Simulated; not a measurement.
# Mg_i (10-fold void) in LiMgVO4 (Cmcm), charge 0, part 2 of 2

How does the lattice of LiMgVO4 (Cmcm) respond to Mg_i (10-fold void) at charge 0, and which states lie at the filling edge? The model is a cell of 56 host atoms with 1 Mg put in.

Plane-wave PAW DFT, PBEsol; relaxation and single points of a defect supercell.

So far: Starting point; Relaxing the atoms, PBEsol.

## 3. Single point on the relaxed structure

Level of this step: plane-wave PAW DFT, PBEsol; single point of a neutral defect supercell on the structure relaxed with PBEsol.

The relaxed structure is kept and the sampling changed to a 2×2×2 shifted mesh. This run also reports how far each state near the gap is spread, and the spin density at the nuclei.

The sampling is now a 2×2×2 shifted mesh.

The input, q0_M2.point/input.yaml:

```yaml
crystal:
  checkpoint: "../q0_M2.relax_smeared.run"
  host: checkpoint
basis:
  ecutwfc: 420
  xc_grid: 2
hamiltonian:
  xc: pbesol
kpoints:
  mp_grid: { grid: [2, 2, 2], shift: [0.5, 0.5, 0.5] }
magnetization:
  spin_polarized: true
  initial_magnetization: 2
  spin_locking: { lock_magnetization: hard }
scf:
  occupations: { method: fermi_dirac, width: 0.01 }
  max_iter: 60
output:
  forces: true
  eigenvalues: true
  charged_corrections:
    epsilon: [3.63, 3.69, 3.6]
    static_epsilon: [12.15, 8.58, 7.38]
    defect_position: [0.512065, 0.487935, 0.487935]
  eigenstates: { localisation: true }
  populations: true
  efg: {}
  band_densities: [{ bands: [v1, v1] }, { bands: [c1, c1] }]
  write_density: true
  write_potential: true
  volumetric_format: npy
checkpoint:
  read: "../q0_M2.relax_smeared.run"
  write: "../q0_M2.point.run"
  compress: false
  write_wavefunctions: false
  write_every: 100000
```

On the command line:

```sh
> dft run input.yaml --threads 4 --pin off --max-ram 7536MiB --backend cpu --events-out ev --progress --plain --runs-dir out
```

Numbers of over 12 decimals in the logs are rounded to 6 here.

What it wrote:

```text
[...]
crystal.checkpoint: the structure is that of <dir>, a `relax` run, at its step 38: its result, under pbesol at a charge of 0 e; 57 atoms read, 0 with a starting moment; crystal.structure_sha256 for this input is
[...]
Crystal: 57 atoms, lattice volume = 599.453 Å³
Basis set: ecut = 420 eV, 11639 PW (Γ), exchange–correlation on 144×120×144 points (8 copies of the dense FFT grid, shifted against one another)
Bands: 263, of which v1, the nominal top of the filled ones, is band 205 counted from 1 (204 counted from 0)
Symmetry: 1 space group operations
[...]
k-points: 4 of 8 (time reversal used)
[...]
Stability of the state it starts from, as read at its close in the collinear treatment: not read negative (Ritz values of 1 − χ₀K, real part plus size of imaginary part, from 0.98 to 1.1, by its mixing steps under no symmetry); [...]
Starting moments: Σ|m| = 2 μB on 57 of 57 sites; this step starts from the density that it was given
[...]
iter 1 solved again at ethr=1.55e-5 eV; its pass at ethr=3.10e-3 eV (dr2=6.37e-2 eV) is discarded
[...]
SCF iter  18: F=-59922.490342 eV  HF=-59922.490342 eV  |F-HF|=4.99e-9  |Δ(HF+E_count)|=  6.84e-10  Δρ=9.87e-7 (↑9.87e-7 ↓4.55e-7)  dr2=1.08e-8  dr2_m=1.38e-9  M=2.000 μB ∫|m|=2.289 μB  ethr=1.56e-11  ⟨swp⟩=5.0  Hψ=8173  notcnv=0
SCF 1 converged in 18 iterations: F = -59922.490342 eV  dr2 = 1.08e-8
[...]
SCF converged after 18 iterations
[...]
Magnetization: 2.0000 μB (206.0000 up, 204.0000 down)
Absolute magnetization: 2.2968 μB (∫|ρ↑−ρ↓|, with the PAW one-centre terms)
[...]
Per-site moments (μB) at R_I (Å): [(-3.5700745553351776e-5, 0.791468), (0.000521652, 0.788462), (0.000444406, 0.787118), [... 54 left out ...]
Free energy (F): -59922.490342 eV
[...]
Internal energy: -59922.486399 eV  (E = F + TS)
E sigma→0 (E₀):  -59922.488371 eV
Entropy (-TS):   -0.003942 eV (-0.069 meV/atom)
Fermi energy:    9.043540 (↑ 9.043541, ↓ 7.364395) eV
[...]
--- Forces (eV/Å), atoms counted from 1 ---
  atom   1  Li    -0.00424728    -0.00309924    -0.00254279
  atom   2  Li    -0.00094003    -0.00048777     0.00467949
  [... 15 atoms left out ...]
  atom  18  V     -0.01196628     0.00079900     0.01543598
  [... 4 atoms left out ...]
  atom  23  V     -0.00342695     0.00181511    -0.00439269
  [... 1 atom left out ...]
  atom  25  O      0.00253532     0.01503582    -0.01159865
  [... 5 atoms left out ...]
  atom  31  O     -0.00542709     0.00080312     0.00178000
  [... 2 atoms left out ...]
  atom  34  O     -0.01562629     0.00343851     0.00365280
  [... 9 atoms left out ...]
  atom  44  O      0.00357605     0.00825812    -0.02548293
  atom  45  O      0.02305386    -0.01333880    -0.01492488
  [... 6 atoms left out ...]
  atom  52  O      0.00702886    -0.01147538    -0.01301309
  [... 4 atoms left out ...]
  atom  57  Mg     0.00139996    -0.00662157     0.00744681
  max |Σ_I F_I| component: 3.73e-5 eV/Å
--- PAW observables at the nuclei: V_zz in 10²¹ V/m², potentials from the cell's mean, atoms counted from 1 ---
  [... 2 lines on atoms farther from the defect left out ...]
  atom   2  Li V_zz =    -0.147002   η = 0.1537   by run symmetry: allowed
            electrostatic potential = -169.499302 V   contact ρ = 93.025722 e/Å³   contact ρ_s (e/Å³): all electrons +0.017592, valence +0.017303
  [... 30 lines on atoms farther from the defect left out ...]
  atom  18  V  V_zz =    +2.731754   η = 0.9535   by run symmetry: allowed
[...]
atom  23  V  V_zz =    +1.556147   η = 0.4647   by run symmetry: allowed
[...]
atom  25  O  V_zz =    +1.662047   η = 0.5678   by run symmetry: allowed
[...]
atom  31  O  V_zz =    +2.369508   η = 0.4631   by run symmetry: allowed
[...]
atom  34  O  V_zz =    +2.113575   η = 0.1154   by run symmetry: allowed
[...]
atom  44  O  V_zz =    +1.359015   η = 0.4585   by run symmetry: allowed
[...]
atom  45  O  V_zz =    +2.391374   η = 0.4193   by run symmetry: allowed
[...]
atom  52  O  V_zz =    +2.264554   η = 0.3397   by run symmetry: allowed
[...]
atom  57  Mg V_zz =    +1.425604   η = 0.6663   by run symmetry: allowed
[...]
--- Band table (eV; the first three rows and the last of 8) ---
[...]
[... further k-points left out ...]
--- Löwdin populations: 57 sites ---
  site symbol       q [e]    m [muB]
     0     Li      2.2900     0.0005
     1     Li      2.2945     0.0028
  [... 15 atoms left out ...]
    17      V     11.7033     0.1877
  [... 4 atoms left out ...]
    22      V     11.6847     0.1441
  [... 1 atom left out ...]
    24      O      6.8485    -0.0069
  [... 5 atoms left out ...]
    30      O      6.9850    -0.0005
  [... 2 atoms left out ...]
    33      O      6.9154     0.0066
  [... 9 atoms left out ...]
    43      O      6.7568    -0.0033
    44      O      6.9354     0.0040
  [... 6 atoms left out ...]
    51      O      6.9407     0.0006
  [... 4 atoms left out ...]
    56     Mg      8.4199     0.0035
  spilling = 0.005782 (of n_electrons = 410.000000)
--- Band densities, each state counted as filled ---
  window                                       electrons  max residual (eV)  cut levels
  bands: [v1, v1]                    1.000000 + 1.000000             2.3e-5           0
  bands: [c1, c1]                    1.000000 + 1.000000             1.3e-5           0
```

Elapsed: 3 min, on 4 threads of Arm Neoverse V1, shared host; peak memory 3.4 GiB.

Under PBEsol at a 2×2×2 shifted mesh the largest force component on this structure is 0.10 eV/Å, so it isn't at rest in these settings.

States next to the filling edge at the first k-point, on the run's own zero (eigenstates.tsv). The participation number counts the atoms that a state is spread over, of 57; bands count from 0.

```tsv
spin	band	energy (eV)	occupation	participation	largest share on	share
down	198	5.133	1.00	21.1	O40	0.12
down	199	5.241	1.00	19.0	O43	0.11
down	200	5.293	1.00	25.7	O35	0.09
down	201	5.325	1.00	26.1	O51	0.07
down	202	5.515	1.00	9.4	O40	0.27
down	203	5.566	1.00	12.5	O43	0.18
down	204	9.159	0.00	9.5	V21	0.20
down	205	9.206	0.00	4.9	V21	0.42
down	206	9.257	0.00	7.0	V21	0.28
down	207	9.297	0.00	8.8	V17	0.20
down	208	9.317	0.00	11.0	V18	0.17
up	200	5.281	1.00	27.3	O35	0.09
up	201	5.308	1.00	25.9	O28	0.07
up	202	5.456	1.00	11.1	O40	0.22
up	203	5.550	1.00	12.7	O43	0.17
up	204	8.880	1.00	4.5	V24	0.34
up	205	8.976	1.00	9.7	V24	0.21
up	206	9.062	0.14	9.3	V19	0.26
up	207	9.127	0.00	7.3	V18	0.30
up	208	9.161	0.00	10.6	V21	0.23
up	209	9.191	0.00	8.4	V21	0.30
up	210	9.214	0.00	9.6	V23	0.20
```

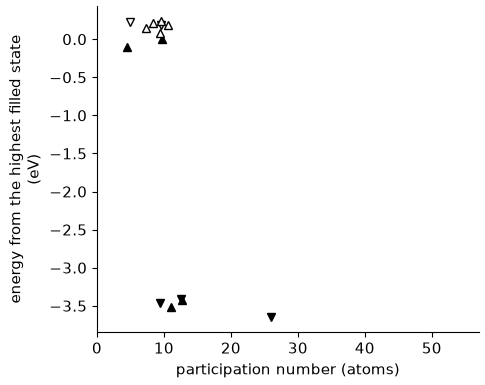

States next to the filling edge at the first k-point: energy against spread. Filled marks are occupied, open marks empty; triangles up and down are the spins.

Valence electrons by atom (Löwdin), nearest atoms first, with the excess over far atoms of the same element, which can also hold differences between inequivalent host sites (the log counts sites from 0):

```tsv
atom	distance from the centre (Å)	electrons	excess
V23	1.97	11.685	-0.040
O45	1.97	6.935	0.049
O31	1.98	6.985	0.099
V18	1.98	11.703	-0.022
Li2	2.15	2.295	0.000
O25	2.18	6.848	-0.038
O44	2.19	6.757	-0.129
O34	2.22	6.915	0.029
```

The largest moments in the atoms' spheres: V24 0.54, V19 0.48, V18 0.14, V23 0.11, V22 0.03, V21 0.03 μB.

Contact couplings A = (2/3) μ0 ge μB gN μN ρs / (2S h), for each element's most abundant magnetic isotope:

```tsv
atom	isotope	distance from the centre (Å)	contact spin density (e/Å³)	A (MHz)
V24	51V	4.48	-0.666	-58.1
V19	51V	4.96	-0.558	-48.6
V18	51V	1.98	-0.144	-12.5
V23	51V	1.97	-0.121	-10.5
Li7	7Li	3.29	0.0263	3.4
V22	51V	4.93	-0.0345	-3.0
O55	17O	3.95	0.0603	-2.7
Li2	7Li	2.15	0.0176	2.3
V21	51V	4.48	-0.0242	-2.1
V20	51V	4.41	-0.0238	-2.1
```

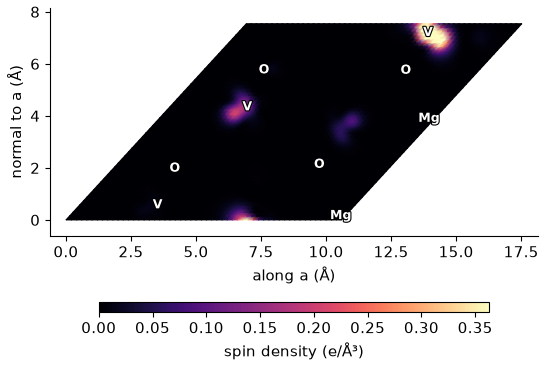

Spin density in the ac plane at fractional y = 0.488, through the centre, with atoms of Mg and V and O within 0.45 Å of it.

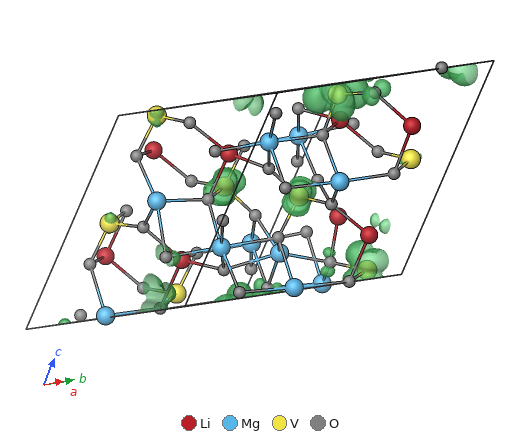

Surface of spin density = 0.03 e/Å³, which holds about 70 % of the integral of its size. Bonds to atoms that aren't drawn are left out.

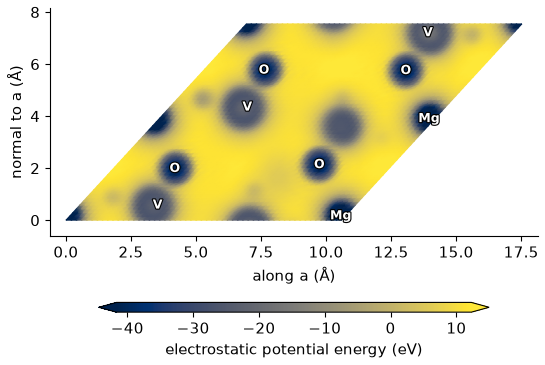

Electrostatic potential energy in the ac plane at fractional y = 0.488, through the centre, with atoms of Mg and V and O within 0.45 Å of it. With pseudopotentials it is smooth inside the atoms' cores, unlike the true potential.

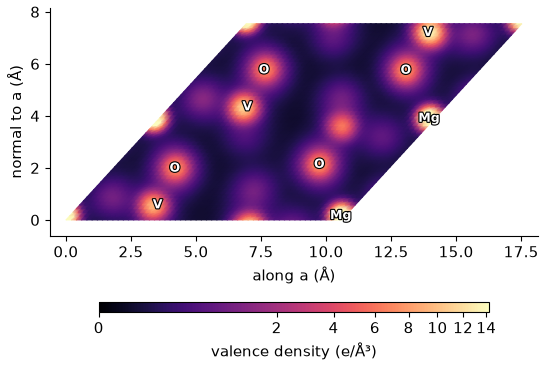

Valence density in the ac plane at fractional y = 0.488, through the centre, with atoms of Mg and V and O within 0.45 Å of it. It is the smooth field of the valence electrons, not physical close to the nuclei. The colour scale is stretched toward low values.

## 4. A variation

The first relaxation is repeated from another random start, with a change in its input.

The input, q0_M2.try0/input.yaml:

```yaml
crystal:
  lattice:
    - [0.0, 8.5717248, 6.22503206]
    - [5.61714234, 0.0, 6.22503206]
    - [5.61714234, 8.5717248, 0.0]
  atoms:
    - { symbol: Li, position: [0.4561773, 0.2938227, 0.2061773] }
    - { symbol: Li, position: [0.4561773, 0.2938227, 0.7061773] }
[... 4 atom lines left out ...]
    - { symbol: Li, position: [0.5438227, 0.7061773, 0.2938227] }
[... 7 atom lines left out ...]
    - { symbol: Mg, position: [0.75, 0.25, 0.25] }
[... 2 atom lines left out ...]
    - { symbol: V, position: [0.30234376, 0.44765624, 0.55234376] }
[... 4 atom lines left out ...]
    - { symbol: V, position: [0.69765624, 0.55234376, 0.44765624] }
[... 1 atom line left out ...]
    - { symbol: O, position: [0.35567399, 0.61446977, 0.38553023] }
[... 5 atom lines left out ...]
    - { symbol: O, position: [0.75754378, 0.49245622, 0.26235582] }
[... 2 atom lines left out ...]
    - { symbol: O, position: [0.24245622, 0.50754378, 0.73764418] }
[... 9 atom lines left out ...]
    - { symbol: O, position: [0.64432601, 0.38553023, 0.61446977] }
    - { symbol: O, position: [0.48764418, 0.26235582, 0.49245622] }
[... 6 atom lines left out ...]
    - { symbol: O, position: [0.51235582, 0.73764418, 0.50754378] }
[... 4 atom lines left out ...]
    - { symbol: Mg, position: [0.512065, 0.487935, 0.487935] }
  host:
    repeats: [1, 1, 1]
    atoms:
      - { symbol: Li, position: [0.4561773, 0.2938227, 0.2061773] }
      - { symbol: Li, position: [0.4561773, 0.2938227, 0.7061773] }
      # ... 54 more atoms of the perfect host
basis:
  ecutwfc: 420
  xc_grid: 2
hamiltonian:
  xc: pbesol
kpoints:
  mp_grid: { grid: [1, 1, 1], shift: [0.25, 0.25, 0.25] }
magnetization:
  spin_polarized: true
  initial_magnetization: 2
  spin_locking: { lock_magnetization: hard }
scf:
  occupations: { method: fermi_dirac, width: 0.01 }
  max_iter: 60
output:
  forces: true
  charged_corrections:
    epsilon: [3.63, 3.69, 3.6]
    static_epsilon: [12.15, 8.58, 7.38]
    defect_position: [0.512065, 0.487935, 0.487935]
relax:
  f_tol: 0.02
  max_steps: 40
  random_displacement: { amplitude: 0.15, seed: 1193 }
```

What it wrote:

```text
[...]
Crystal: 57 atoms, lattice volume = 599.453 Å³
Basis set: ecut = 420 eV, 11639 PW (Γ), exchange–correlation on 144×120×144 points (8 copies of the dense FFT grid, shifted against one another)
Bands: 263, of which v1, the nominal top of the filled ones, is band 205 counted from 1 (204 counted from 0)
Symmetry: 1 space group operations
k-points: 1
[...]
Starting moments: Σ|m| = 2 μB on 57 of 57 sites
[...]
SCF iter   1: F=—  HF=-59817.232870 eV  |F-HF|=—  |Δ(HF+E_count)|=         —  Δρ=4.21e-2 (↑4.21e-2 ↓3.98e-2)  dr2=4.77e1  dr2_m=4.23e-1  M=2.000 μB ∫|m|=2.046 μB  β_m=0.30  ethr=3.10e-3  ⟨swp⟩=6.0  Hψ=1886  notcnv=0  defer=36
[...]
spin=Collinear: Kerker preconditioning applied to the charge; magnetization (m = ρ↑ − ρ↓) channel mixes plain (no charge-response kernel on spin).
SCF iter   2: F=—  HF=-59854.976247 eV  |F-HF|=—  |Δ(HF+E_count)|=    3.77e1  Δρ=3.01e-2 (↑3.01e-2 ↓2.74e-2)  dr2=2.75e1  dr2_m=3.06e-1  M=2.000 μB ∫|m|=2.057 μB  β_m=0.64  ethr=3.10e-3  ⟨swp⟩=2.0  Hψ=920  notcnv=0  defer=102
[...]
SCF iter  16: F=-59904.857478 eV  HF=-59904.857479 eV  |F-HF|=8.10e-7  |Δ(HF+E_count)|=   4.27e-8  Δρ=9.06e-6 (↑9.06e-6 ↓1.73e-6)  dr2=9.07e-7  dr2_m=1.09e-7  M=2.000 μB ∫|m|=2.258 μB  ethr=7.78e-11  ⟨swp⟩=1.0  Hψ=1401  notcnv=0
SCF 1 converged in 16 iterations: F = -59904.857478 eV  dr2 = 9.07e-7
[...]
relax step   1: F+E_penalty+E_count = -59904.85747791 eV  Δ(F+E_penalty+E_count) = +0.000e0 eV  max|allowed force component| = 1.209e1 eV/Å  Δτ_max = 0.0000 Å  (16 SCF iters, dr2 threshold 1.00e-5 eV, accepted)
[... from here on, the SCF cycles and remarks between the steps are left out, and one step in 5 is shown ...]
relax step   2: F+E_penalty+E_count = -59914.67919184 eV  Δ(F+E_penalty+E_count) = -9.822e0 eV  max|allowed force component| = 6.359e0 eV/Å  Δτ_max = 0.1982 Å  (11 SCF iters, dr2 threshold 1.00e-4 eV, accepted)
relax step   5: F+E_penalty+E_count = -59920.65933478 eV  Δ(F+E_penalty+E_count) = -1.037e-1 eV  max|allowed force component| = 4.046e-1 eV/Å  Δτ_max = 0.2000 Å  (8 SCF iters, dr2 threshold 2.84e-5 eV, accepted)
relax step  10: F+E_penalty+E_count = -59920.71760408 eV  Δ(F+E_penalty+E_count) = -5.473e-3 eV  max|allowed force component| = 7.545e-2 eV/Å  Δτ_max = 0.0238 Å  (8 SCF iters, dr2 threshold 2.25e-6 eV, accepted)
relax step  15: F+E_penalty+E_count = -59921.07898220 eV  Δ(F+E_penalty+E_count) = -1.601e-1 eV  max|allowed force component| = 5.079e-1 eV/Å  Δτ_max = 0.1807 Å  (7 SCF iters, dr2 threshold 1.00e-4 eV, accepted)
relax step  20: F+E_penalty+E_count = -59921.61734407 eV  Δ(F+E_penalty+E_count) = -6.178e-2 eV  max|allowed force component| = 3.953e-1 eV/Å  Δτ_max = 0.1954 Å  (11 SCF iters, dr2 threshold 2.76e-5 eV, accepted)
relax step  25: F+E_penalty+E_count = -59922.33340389 eV  Δ(F+E_penalty+E_count) = -2.433e-2 eV  max|allowed force component| = 4.324e-1 eV/Å  Δτ_max = 0.1970 Å  (10 SCF iters, dr2 threshold 1.00e-4 eV, accepted)
relax step  30: F+E_penalty+E_count = -59922.43168966 eV  Δ(F+E_penalty+E_count) = -5.276e-4 eV  max|allowed force component| = 2.085e-2 eV/Å  Δτ_max = 0.0118 Å  (10 SCF iters, accepted)
relax step  31: F+E_penalty+E_count = -59922.43179468 eV  Δ(F+E_penalty+E_count) = -1.050e-4 eV  max|allowed force component| = 1.725e-2 eV/Å  Δτ_max = 0.0091 Å  (10 SCF iters, accepted)
NSCF: frozen V_eff on 1 k-points
[...]
SCF converged after 10 iterations
[...]
Magnetization: 2.0000 μB (206.0000 up, 204.0000 down)
Absolute magnetization: 2.3101 μB (∫|ρ↑−ρ↓|, with the PAW one-centre terms)
[...]
Per-site moments (μB) at R_I (Å): [(0.000100034, 0.788085), (0.00102764, 0.727331), (0.000590343, 0.782906), [... 54 left out ...]
Free energy (F): -59922.431795 eV
[...]
Internal energy: -59922.427625 eV  (E = F + TS)
E sigma→0 (E₀):  -59922.429710 eV
Entropy (-TS):   -0.004170 eV (-0.073 meV/atom)
Fermi energy:    9.022669 (↑ 9.022670, ↓ 7.370330) eV
[...]
--- Forces (eV/Å), atoms counted from 1 ---
  atom   1  Li    -0.00042004    -0.00040932    -0.00137725
  atom   2  Li     0.00156010    -0.00475387     0.00643464
  [... 4 atoms left out ...]
  atom   7  Li     0.00087967     0.00039790     0.00022262
  [... 10 atoms left out ...]
  atom  18  V      0.00252264     0.00261871    -0.00571930
  [... 4 atoms left out ...]
  atom  23  V      0.00283763    -0.00177690     0.00676173
  [... 1 atom left out ...]
  atom  25  O     -0.00134442     0.00048637     0.00110700
  [... 5 atoms left out ...]
  atom  31  O     -0.00196034    -0.00188133    -0.00107614
  [... 2 atoms left out ...]
  atom  34  O     -0.00111604    -0.00156830    -0.00173931
  [... 10 atoms left out ...]
  atom  45  O     -0.00095614     0.00126913     0.00350973
  [... 6 atoms left out ...]
  atom  52  O     -0.00056155    -0.00024705    -0.00080123
  [... 4 atoms left out ...]
  atom  57  Mg    -0.00258077    -0.00019723    -0.00212099
  max |Σ_I F_I| component: 1.12e-5 eV/Å
--- Band table (eV) ---
[...]
--- Relaxed structure (31 steps of the walk, 31 accepted, 0 SCFs on fresh bases) ---
  F+E_penalty+E_count = -59922.43179468 eV   max|allowed force component| = 1.725e-2 eV/Å
  atoms:
    - { symbol: Li, position: [0.460423, 0.297958, 0.199406] }
    - { symbol: Li, position: [0.235653, 0.323298, 0.900970] }
[...]
- { symbol: Li, position: [0.540016, 0.717737, 0.294500] }
[...]
- { symbol: V, position: [0.302603, 0.453285, 0.551178] }
[...]
- { symbol: V, position: [0.694379, 0.559395, 0.447514] }
    [... 1 atom left out ...]
    - { symbol: O, position: [0.362917, 0.615260, 0.380538] }
[...]
- { symbol: O, position: [0.749324, 0.504185, 0.261616] }
    [... 2 atoms left out ...]
    - { symbol: O, position: [0.229336, 0.519412, 0.742387] }
    [... 10 atoms left out ...]
    - { symbol: O, position: [0.491407, 0.264650, 0.488601] }
    [... 6 atoms left out ...]
    - { symbol: O, position: [0.510278, 0.746168, 0.504177] }
    [... 4 atoms left out ...]
    - { symbol: Mg, position: [0.570887, 0.190304, 0.637161] }
```

Run time: 13 min. Hardware: 4 threads; peak memory 1.9 GiB; 50 min of CPU time.

The change under test: another random start. Keys that steer the run, such as step limits, occupations and the start, can differ too, as the input shows.

Step by step (22 of 31):

```tsv
step	energy less that of the first step (eV)	largest force component (eV/Å)
1	0.0000	12.0945
2	-9.8217	6.3588
4	-15.6982	0.6736
5	-15.8019	0.4046
7	-15.8333	0.1706
8	-15.8477	0.0598
10	-15.8601	0.0755
11	-15.8751	0.1777
12	-15.8994	0.2119
14	-16.0614	0.4164
15	-16.2215	0.5079
17	-16.5940	0.2437
18	-16.6777	0.2162
20	-16.7599	0.3953
21	-16.8961	0.5320
22	-17.0457	0.2836
24	-17.4516	0.5867
25	-17.4759	0.4324
27	-17.5629	0.1821
28	-17.5679	0.0877
30	-17.5742	0.0209
31	-17.5743	0.0172
```

The atoms that moved most (Å, from the sites as typed, ahead of the random displacement, the mean shift of all atoms taken out):

```tsv
atom	dx	dy	dz	length
Mg57	-0.841	1.798	-1.483	2.477
Li2	1.253	-0.206	-1.186	1.737
Mg9	0.237	-0.195	0.012	0.307
V20	-0.291	0.022	0.076	0.301
O47	-0.124	0.197	0.045	0.237
O49	0.009	0.058	0.164	0.174
O36	-0.058	-0.148	0.060	0.170
O56	0.040	-0.098	0.130	0.168
```

With the change (another random start) the relaxation ends 0.027 eV above the first.

The relaxation ends 308 meV an atom lower than the displaced start, with a largest force component of 0.017 eV/Å.

## 5. Summary of results

- charge: 0
- total moment: 2.00 μB, locked in the input
- energy gained in the first finished relaxation of this state as set up: 7.89 eV, from the start as set up
- largest displacement from the places given at the start: 2.52 Å
- neighbours of Mg57: O 1.99, O 2.00, O 2.00, O 2.18, O 2.21, O 2.22 Å
- states at the filling edge: filled in part
- largest moment in an atom's sphere: 0.54 μB on V24

**Reading.** At charge 0 the cell relaxes by 7.89 eV from its start (a figure that depends in part on that start) in its first finished relaxation; after the last one (PBEsol) atoms stand up to 2.52 Å from the places given at the start. The energy fell by 7.888 eV from the randomly displaced start; against the sites as typed, Mg57 ends farthest off, by 2.52 Å, once the mean shift is taken out. Mg57 ends 2.52 Å from where it was put, so the defect's name tells the start alone. Under PBEsol at a 2×2×2 shifted mesh, some levels at the filling edge are filled in part, under a smearing of 0.01 eV. With the change (another random start) the relaxation ends 0.027 eV above the first. Fixed occupations did not converge here, and a width of 0.01 eV did. Keep in mind: the images are only 8.4 Å apart; PBEsol makes the gap too small and tends to spread out bound carriers; force components of up to 0.10 eV/Å remain in a run at the final settings.

[Logs are printed without paths, hosts, clocks, repeated set-up lines and the standing remarks that a program may print on its own settings, such as how far it seeks lower states.]

[Hosts, paths, dates, database ids (printed as entryN), source tags and the programs' standing remarks are cut or masked in the printed files.]

[A defect's name tells the site on which it was built; relaxed atoms can leave that site.]

[For some hosts the program warned that the k-mesh of the response run may be too coarse for force constants and the static dielectric constant; such warnings are not shown here.]
